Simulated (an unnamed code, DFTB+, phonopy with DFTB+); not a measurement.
# AgI (Fm-3m): cheap methods against DFT phonons

Wanted: phonons of AgI (Fm-3m) from tight binding beside DFT, with their cost.

Calculated with the unnamed code; DFT LDA, scalar-relativistic, plane waves, PAW (first level).

## (1) The starting structure

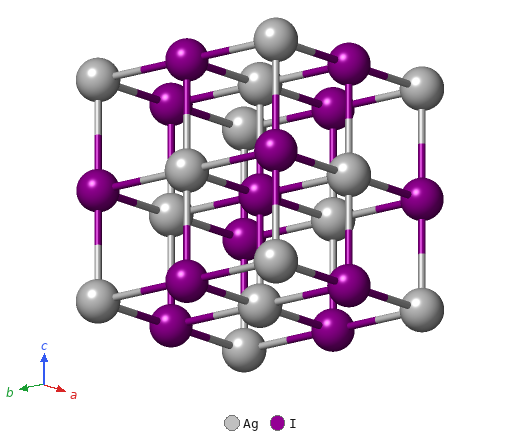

The cell as given, from a free direction (silver light grey, iodine purple). This picture shows the conventional cell, with its axes. Some periodic images of atoms are drawn too.

## (2) A probe with smearing

A cheap run with smearing and empty bands tells whether the crystal has a gap, which sets the smearing width and the k meshes later on.

File input.yaml:

```yaml
crystal:
  lattice:
    - [-3.0845, 0.0, 3.0845]
    - [0.0, 3.0845, 3.0845]
    - [-3.0845, 3.0845, 0.0]
  atoms:
    - { symbol: Ag, position: [0.0, 0.0, 0.0] }
    - { symbol: I, position: [0.5, 0.5, 0.5] }
kpoints:
  mp_grid: { grid: [6, 6, 6] }
hamiltonian:
  xc: lda
scf:
  occupations: { method: gaussian, width: 0.1 }
output:
  forces: true
  stress: true
  eigenvalues: true
```

The run is started by

```console
> dft run input.yaml --threads 2 --pin off --max-ram 5120MiB --backend cpu --events-out ev --progress --plain --runs-dir out
```

Numbers of over 12 decimals in the logs are rounded to 6 here.

Output:

```text
Engine: dft, x86_64-unknown-linux-gnu
Pseudopotentials: kind: paw
Pseudopotential: Ag, paw, valence charge 19, recommended cutoff 420 eV (normal), Ag.paw
Pseudopotential: I, paw, valence charge 17, recommended cutoff 420 eV (normal), I.paw
Functional definition: SPW92
  exchange = slater_x
  correlation = pw_c
Crystal: 2 atoms, lattice volume = 58.693 Å³
Basis set: ecut = 420 eV, 1139 PW (Γ)
Bands: 22, of which v1, the nominal top of the filled ones, is band 18 counted from 1 (17 counted from 0)
Symmetry: 48 space group operations
Space group: Fm-3m (ITA 225), of the structure as read, at distance tolerance 3.9e-5 Å
k-points: 16 of 216
Non-local potential: Ag, projectors of the file, l = 0: 3, l = 1: 2, l = 2: 2, l = 3: 1
Non-local potential: I, projectors of the file, l = 0: 2, l = 1: 2, l = 2: 2, l = 3: 2
PAW form: soft (Blöchl's): semilocal exchange-correlation on the pseudo side does not see the compensation charge
[...]
E_ewald      = -4299.735297
  E_core_change = 1.506023  (= ΣΔE_core)
  E_smearing   = -0.000003  (= −TS)
  E_closure    = 0.000000  (closes the sum)
  Σ components = -14814.094727   (vs F -14814.094727, Δ=0.00e0)
--- Forces (eV/Å), atoms counted from 1 ---
  atom   1  Ag     0.00000000     0.00000000    -0.00000000
  atom   2  I     -0.00000000    -0.00000000    -0.00000000
  max |Σ_I F_I| component: 6.55e-29 eV/Å
--- Stress (GPa, compression-positive) ---
       -5.187844       0.000000      -0.000000
        0.000000      -5.187844       0.000000
        0.000000       0.000000      -5.187844
  P = ⅓ Tr σ = -5.1878 GPa (-51.878 kbar)
--- Band table (eV; the first three rows and the last of 16) ---
  k-point 0: bands = [... 14 lower, 5.3900, 7.2155, 7.2155, 7.2155, 9.2051, 16.6805, 16.6805, 16.6805]
  k-point 1: bands = [... 14 lower, 5.4354, 6.2193, 7.5889, 7.5889, 10.5454, 15.0827, 15.8396, 15.8396]
  k-point 2: bands = [... 14 lower, 5.5377, 5.8998, 8.2036, 8.2036, 11.7141, 14.1190, 14.3768, 14.3768]
  k-point 15: bands = [... 14 lower, 5.7314, 5.8446, 6.1044, 6.5278, 10.5986, 14.6770, 15.3446, 16.3092]
[key lines of the parts left out:]
SCF converged after 6 iterations
Free energy (F): -14814.094727 eV
Fermi energy:    8.760908 eV
```

It took 0.53 s on 2 threads of Intel Xeon Platinum 8488C (Sapphire Rapids), shared host; peak memory 0.37 GiB; 0.92 s of CPU time.

Numbers from this step:

- pressure: -5.188 GPa
- volume per atom: 29.35 Å³
- gap on the k-mesh: 0.5166 eV

A gap of 0.52 eV opens on this mesh, so the crystal is taken as an insulator; the start stands at -5.2 GPa.

## (3) Relaxing the cell and atoms

Harmonic phonons need atoms free of forces, and the cell at zero pressure is wanted, so the reference level first brings cell and atoms to rest.

input.yaml, the sections that differ from step 2:

```yaml
kpoints:
  mp_grid: { grid: [10, 10, 10] }
scf:
  occupations: { method: gaussian, width: 0.02 }
output:
  forces: true
  stress: true
  eigenvalues: true
  write_density: true
  write_potential: true
  elf: true
  volumetric_format: npy
relax:
  adjacent_minimum: "off"
  f_tol: 0.005
  max_steps: 80
  cell: { stress_tol: 0.05 }
# crystal, hamiltonian: as in step 2
```

Output:

```text
[...]
Crystal: 2 atoms, lattice volume = 58.693 Å³
Basis set: ecut = 420 eV, 1139 PW (Γ)
Bands: 22, of which v1, the nominal top of the filled ones, is band 18 counted from 1 (17 counted from 0)
Symmetry: 48 space group operations
[...]
k-points: 47 of 1000
[...]
SCF iter   1: F=—  HF=-14814.107872 eV  |F-HF|=—  |Δ(HF+E_count)|=         —  Δρ=8.28e-3  dr2=3.14e-2  ethr=1.77e-3  ⟨swp⟩=6.1  Hψ=4935  notcnv=0
[...]
SCF iter   6: F=-14814.097886 eV  HF=-14814.097886 eV  |F-HF|=2.26e-8  |Δ(HF+E_count)|=   9.34e-8  Δρ=7.90e-6  dr2=3.18e-8  ethr=2.78e-10  ⟨swp⟩=10.8  Hψ=7332  notcnv=0
SCF 1 converged in 6 iterations: F = -14814.097886 eV  dr2 = 3.18e-8
[...]
relax step   1: F+E_penalty+E_count = -14814.09788572 eV  Δ(F+E_penalty+E_count) = +0.000e0 eV  max|allowed force component| = 2.817e-29 eV/Å  Δτ_max = 0.0000 Å  P = -5.224 GPa  Ω = 58.693 Å³  (6 SCF iters, dr2 threshold 1.00e-7 eV, accepted)
[...]
relax step   2: F+E_penalty+E_count = -14814.23476812 eV  Δ(F+E_penalty+E_count) = -1.369e-1 eV  max|allowed force component| = 9.309e-29 eV/Å  Δτ_max = 0.0000 Å  P = +1.112 GPa  Ω = 50.371 Å³  energy of the carried Pulay correction = +1.607e-3 eV  (6 SCF iters, dr2 threshold 2.00e-7 eV, accepted)
[...]
relax step   4: F+E_penalty+E_count = -14814.23783698 eV  Δ(F+E_penalty+E_count) = -4.135e-4 eV  max|allowed force component| = 1.841e-30 eV/Å  Δτ_max = 0.0000 Å  P = -0.014 GPa  Ω = 51.345 Å³  energy of the carried Pulay correction = +1.407e-3 eV  (3 SCF iters, dr2 threshold 2.00e-7 eV, accepted)
[...]
relax step   5: F+E_penalty+E_count = -14814.23635291 eV  Δ(F+E_penalty+E_count) = +1.484e-3 eV  max|allowed force component| = 1.256e-29 eV/Å  Δτ_max = 0.0000 Å  P = -0.017 GPa  Ω = 51.345 Å³  stress off target by 1.75e-2 GPa  SCF on the basis re-selected at this cell (its energy is not comparable with the rows above)  (6 SCF iters)
basis re-selected at this cell: Δ(F+E_penalty+E_count) = +1.484e-3 eV, ΔP = -0.004 GPa vs the last step (what re-selecting the basis moved, of the pressure what is left beyond the Pulay correction that the steps carried, after the strain that the cell walked since its last selection, with what the two solves' SCF thresholds leave and, on support functions, any second-order correction that the steps lacked; it is no m [...]
SCF converged after 6 iterations
Free energy (F): -14814.236353 eV
[...]
Internal energy: -14814.236353 eV  (E = F + TS)
E sigma→0 (E₀):  -14814.236353 eV
Fermi energy:    11.019501 eV
[...]
--- Stress (GPa, compression-positive) ---
       -0.017477       0.000000      -0.000000
        0.000000      -0.017477       0.000000
       -0.000000       0.000000      -0.017477
  P = ⅓ Tr σ = -0.0175 GPa (-0.175 kbar)
--- Band table (eV; the first three rows and the last of 47) ---
  k-point 0: bands = [... 14 lower, 7.1942, 9.2813, 9.2813, 9.2813, 11.8258, 19.0543, 19.0543, 19.0543]
  k-point 1: bands = [... 14 lower, 7.2157, 8.7019, 9.4802, 9.4802, 12.5185, 18.0488, 18.8392, 18.8392]
  k-point 2: bands = [... 14 lower, 7.2843, 8.0294, 9.9263, 9.9263, 13.6042, 17.1255, 17.8795, 17.8795]
  k-point 46: bands = [... 14 lower, 7.7270, 7.8132, 7.9519, 8.4874, 13.5807, 17.2412, 17.2534, 18.4832]
--- Relaxed structure (4 steps of the walk, 4 accepted, 1 SCFs on fresh bases) ---
  F+E_penalty+E_count = -14814.23635291 eV   max|allowed force component| = 1.256e-29 eV/Å   (the final SCF, on the basis selected at the relaxed cell)
  cell:  # Å, volume = 51.3451 Å³
    - [-2.950007, 0, 2.950007]
    - [0, 2.950007, 2.950007]
    - [-2.950007, 2.950007, 0]
  atoms:
    - { symbol: Ag, position: [0, 0, 0] }
    - { symbol: I, position: [0.5, 0.5, 0.5] }
```

It took 5.5 s on 2 threads; peak memory 0.45 GiB.

The steps of the relaxation:

```csv
step,energy less that of the first step (eV),largest force component (eV/Å),pressure (GPa),volume (Å³)
1,0.0000,0.0000,-5.22,58.69
2,-0.1369,0.0000,1.11,50.37
3,-0.1395,0.0000,-0.35,51.66
4,-0.1400,0.0000,-0.01,51.35
5*,-0.1385,0.0000,-0.02,51.35
```

Relaxation steps marked * repeat the geometry before them on a plane-wave basis chosen anew for their cell, so energy and pressure can jump there.

Forces are held to the 48 operations that the run works with; a distortion that breaks them can't arise in this run.

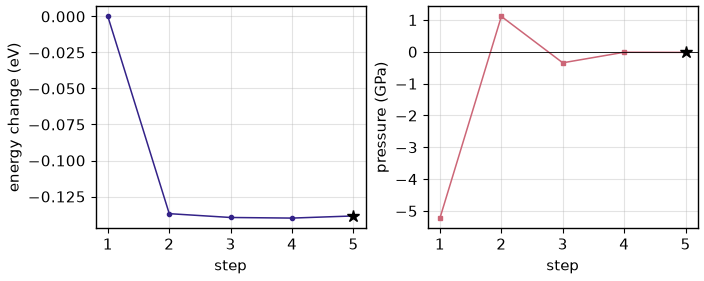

Energy and pressure along the relaxation. Stars mark steps on a basis chosen anew.

```csv
"conventional cell, symmetrised",before,after,change
a (Å),6.169,5.900,-4.4 %
b (Å),6.169,5.900,-4.4 %
c (Å),6.169,5.900,-4.4 %
volume (Å³/atom),29.35,25.67,-12.5 %
```

Final coordinates:

```xyz
2
Lattice="-2.9500 0.0000 2.9500 0.0000 2.9500 2.9500 -2.9500 2.9500 0.0000" Properties=species:S:1:pos:R:3 pbc="T T T"
Ag    0.0000    0.0000    0.0000
I    -2.9500    2.9500    2.9500
```

Numbers from this step:

```yaml
pressure: -0.01748 GPa
volume_per_atom: 25.67 Å³
gap_on_the_k_mesh: 0.1575 eV
```

## (4) Relaxation

The search is taken up again from its last cell.

input.yaml, the sections that differ from step 3:

```yaml
crystal:
  lattice:
    - [-2.9500071698, 0.0, 2.9500071698]
    - [0.0, 2.9500071698, 2.9500071698]
    - [-2.9500071698, 2.9500071698, 0.0]
  atoms:
    - { symbol: Ag, position: [0.0, 0.0, 0.0] }
    - { symbol: I, position: [0.5, 0.5, 0.5] }
scf:
  occupations: { method: gaussian, width: 0.01 }
# kpoints, hamiltonian, output, relax: as in step 3
```

Output:

```text
[...]
Crystal: 2 atoms, lattice volume = 51.345 Å³
Basis set: ecut = 420 eV, 965 PW (Γ)
Bands: 22, of which v1, the nominal top of the filled ones, is band 18 counted from 1 (17 counted from 0)
Symmetry: 48 space group operations
[...]
k-points: 47 of 1000
[...]
SCF iter   1: F=—  HF=-14814.245964 eV  |F-HF|=—  |Δ(HF+E_count)|=         —  Δρ=8.67e-3  dr2=2.89e-2  ethr=1.77e-3  ⟨swp⟩=6.3  Hψ=4994  notcnv=0
[...]
SCF iter   6: F=-14814.236353 eV  HF=-14814.236353 eV  |F-HF|=4.56e-8  |Δ(HF+E_count)|=   1.44e-8  Δρ=8.63e-6  dr2=5.08e-8  ethr=2.78e-10  ⟨swp⟩=10.7  Hψ=7316  notcnv=0
SCF 1 converged in 6 iterations: F = -14814.236353 eV  dr2 = 5.08e-8
[...]
relax step   1: F+E_penalty+E_count = -14814.23635288 eV  Δ(F+E_penalty+E_count) = +0.000e0 eV  max|allowed force component| = 3.862e-29 eV/Å  Δτ_max = 0.0000 Å  P = -0.018 GPa  Ω = 51.345 Å³  (6 SCF iters, dr2 threshold 1.00e-7 eV, accepted)
[...]
SCF 2 converged in 5 iterations: F = -14814.236353 eV  dr2 = 9.51e-13
relax step   2: F+E_penalty+E_count = -14814.23635291 eV  Δ(F+E_penalty+E_count) = -2.931e-8 eV  max|allowed force component| = 2.998e-29 eV/Å  Δτ_max = 0.0000 Å  P = -0.017 GPa  Ω = 51.345 Å³  stress off target by 1.75e-2 GPa  SCF on the basis re-selected at this cell (its energy is not comparable with the rows above)  (5 SCF iters)
basis re-selected at this cell: Δ(F+E_penalty+E_count) = -2.931e-8 eV, ΔP = +0.000 GPa vs the last step (what re-selecting the basis moved, of the pressure what is left beyond the Pulay correction that the steps carried, after the strain that the cell walked since its last selection, with what the two solves' SCF thresholds leave and, on support functions, any second-order correction that the steps lacked; it is no m [...]
SCF converged after 5 iterations
Free energy (F): -14814.236353 eV
[...]
Internal energy: -14814.236353 eV  (E = F + TS)
E sigma→0 (E₀):  -14814.236353 eV
Fermi energy:    11.018601 eV
[...]
--- Stress (GPa, compression-positive) ---
       -0.017477       0.000000       0.000000
        0.000000      -0.017477       0.000000
       -0.000000       0.000000      -0.017477
  P = ⅓ Tr σ = -0.0175 GPa (-0.175 kbar)
--- Band table (eV; the first three rows and the last of 47) ---
  k-point 0: bands = [... 14 lower, 7.1942, 9.2813, 9.2813, 9.2813, 11.8258, 19.0543, 19.0543, 19.0543]
  k-point 1: bands = [... 14 lower, 7.2157, 8.7019, 9.4802, 9.4802, 12.5185, 18.0488, 18.8392, 18.8392]
  k-point 2: bands = [... 14 lower, 7.2843, 8.0294, 9.9263, 9.9263, 13.6042, 17.1255, 17.8795, 17.8795]
  k-point 46: bands = [... 14 lower, 7.7270, 7.8132, 7.9519, 8.4874, 13.5807, 17.2412, 17.2534, 18.4832]
--- Relaxed structure (1 steps of the walk, 1 accepted, 1 SCFs on fresh bases) ---
[...]
cell:  # Å, volume = 51.3451 Å³
    - [-2.9500071698, 0.0, 2.9500071698]
    - [0.0, 2.9500071698, 2.9500071698]
    - [-2.9500071698, 2.9500071698, 0.0]
  atoms:
    - { symbol: Ag, position: [0.0, 0.0, 0.0] }
    - { symbol: I, position: [0.5, 0.5, 0.5] }
```

Wall time 2.2 s (2 threads); peak memory 0.44 GiB; 4.2 s of CPU time.

Little changed from the start: no atom moved by 0.005 Å and no cell edge by 0.1 %.

## (5) Tight relaxation

Linear response wants forces and stress near zero, so the relaxation is tightened. Mesh or smearing change with it, which can move the cell a little.

Changes to input.yaml since step 4:

```diff
@@ -9,3 +9,3 @@
 kpoints:
-  mp_grid: { grid: [10, 10, 10] }
+  mp_grid: { grid: [12, 12, 12] }
 hamiltonian:
@@ -24,4 +24,4 @@
   adjacent_minimum: "off"
-  f_tol: 0.005
-  max_steps: 80
-  cell: { stress_tol: 0.05 }
+  f_tol: 0.001
+  max_steps: 60
+  cell: { stress_tol: 0.01 }
```

Output:

```text
[...]
Crystal: 2 atoms, lattice volume = 51.345 Å³
Basis set: ecut = 420 eV, 965 PW (Γ)
Bands: 22, of which v1, the nominal top of the filled ones, is band 18 counted from 1 (17 counted from 0)
Symmetry: 48 space group operations
[...]
k-points: 72 of 1728
[...]
SCF iter   1: F=—  HF=-14814.246009 eV  |F-HF|=—  |Δ(HF+E_count)|=         —  Δρ=8.68e-3  dr2=2.89e-2  ethr=1.77e-3  ⟨swp⟩=6.2  Hψ=7636  notcnv=0
[...]
SCF iter   6: F=-14814.236422 eV  HF=-14814.236422 eV  |F-HF|=4.21e-8  |Δ(HF+E_count)|=   1.44e-8  Δρ=8.29e-6  dr2=4.71e-8  ethr=2.78e-10  ⟨swp⟩=10.7  Hψ=11224  notcnv=0
SCF 1 converged in 6 iterations: F = -14814.236422 eV  dr2 = 4.71e-8
[...]
relax step   1: F+E_penalty+E_count = -14814.23642170 eV  Δ(F+E_penalty+E_count) = +0.000e0 eV  max|allowed force component| = 2.399e-29 eV/Å  Δτ_max = 0.0000 Å  P = -0.019 GPa  Ω = 51.345 Å³  (6 SCF iters, dr2 threshold 1.00e-7 eV, accepted)
[...]
relax step   2: F+E_penalty+E_count = -14814.23642813 eV  Δ(F+E_penalty+E_count) = -6.422e-6 eV  max|allowed force component| = 1.236e-29 eV/Å  Δτ_max = 0.0000 Å  P = +0.010 GPa  Ω = 51.318 Å³  energy of the carried Pulay correction = +5.673e-6 eV  (4 SCF iters, dr2 threshold 9.41e-10 eV, accepted)
[...]
relax step   4: F+E_penalty+E_count = -14814.23642186 eV  Δ(F+E_penalty+E_count) = +4.592e-6 eV  max|allowed force component| = 7.599e-29 eV/Å  Δτ_max = 0.0000 Å  P = +0.000 GPa  Ω = 51.327 Å³  stress off target by 1.92e-4 GPa  SCF on the basis re-selected at this cell (its energy is not comparable with the rows above)  (6 SCF iters)
[...]
SCF converged after 6 iterations
Free energy (F): -14814.236422 eV
[...]
Internal energy: -14814.236422 eV  (E = F + TS)
E sigma→0 (E₀):  -14814.236422 eV
Fermi energy:    11.024829 eV
[...]
--- Stress (GPa, compression-positive) ---
        0.000192      -0.000000      -0.000000
       -0.000000       0.000192       0.000000
       -0.000000       0.000000       0.000192
  P = ⅓ Tr σ = 0.0002 GPa (0.002 kbar)
--- Band table (eV; the first three rows and the last of 72) ---
  k-point 0: bands = [... 14 lower, 7.1990, 9.2870, 9.2870, 9.2870, 11.8331, 19.0608, 19.0608, 19.0608]
  k-point 1: bands = [... 14 lower, 7.2131, 8.8497, 9.4289, 9.4289, 12.3472, 18.2460, 18.9357, 18.9357]
  k-point 2: bands = [... 14 lower, 7.2626, 8.1985, 9.7706, 9.7706, 13.2772, 17.3819, 18.2436, 18.2436]
  k-point 71: bands = [... 14 lower, 7.7324, 7.8978, 7.8978, 8.5064, 14.0647, 16.7017, 17.8213, 17.8213]
--- Relaxed structure (3 steps of the walk, 3 accepted, 1 SCFs on fresh bases) ---
[...]
cell:  # Å, volume = 51.3275 Å³
    - [-2.949669, 0, 2.949669]
    - [0, 2.949669, 2.949669]
    - [-2.949669, 2.949669, 0]
  atoms:
    - { symbol: Ag, position: [0, 0, 0] }
    - { symbol: I, position: [0.500000, 0.500000, 0.500000] }
```

It took 5.6 s on 2 threads; peak memory 0.46 GiB.

Little changed from the start: no atom moved by 0.005 Å and no cell edge by 0.1 %.

Worked out from the results:

| Quantity | Value |
| --- | --- |
| pressure | 1.92e-4 GPa |
| gap on the k-mesh | 0.1566 eV |
| volume per atom | 25.66 Å³ |

The pressure is down to 1.9e-4 GPa, small enough for phonons.

(Continued in part 2 of 3.)

[Host names and launcher messages were left out of these logs when they were recorded.]

[Logs are printed without paths, hosts, clocks, repeated set-up lines and the standing remarks that a program may print on its own settings, such as how far it seeks lower states.]

[Hosts, paths, dates, database ids (printed as entryN), source tags and the programs' standing remarks are cut or masked in the printed files.]
